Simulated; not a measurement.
# Ni on the Ca site in CaO: how the atoms around it move

Ni on the Ca site in CaO, a crystal with space group Fm3̄m: charge state +1, in a supercell of 54 atoms whose total spin moment was set to 3 μB. The atoms were relaxed with r²SCAN.

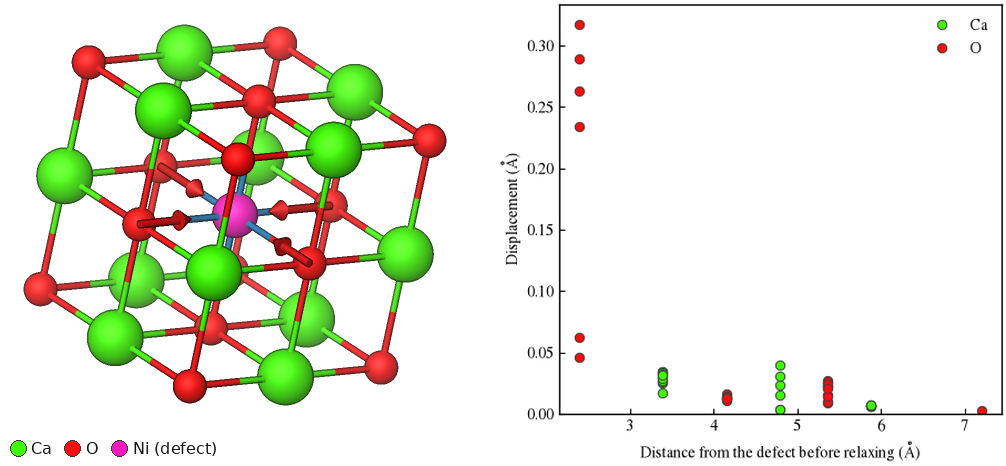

Left: the surroundings of the defect before relaxing, with arrows 5 times as long as the displacements. Right: how far each other atom moves.

The nearest neighbours of the Ni atom are six O. Their distance from it shrinks from 2.40 to 2.20 Å on average. They don't all do so alike: afterwards they lie between 2.06 and 2.36 Å away. The largest displacement of another atom is 0.32 Å; beyond 5.1 Å, half the shortest distance between a defect and its periodic image, no atom moves by more than 0.03 Å.

The run (relaxation of atoms, r2SCAN, spin-polarised, Ca26NiO27, 54 atoms, charge +1, k-mesh 1×1×1, cutoff 500 eV) took 11 min on 4 threads of Arm Neoverse V1, shared host.
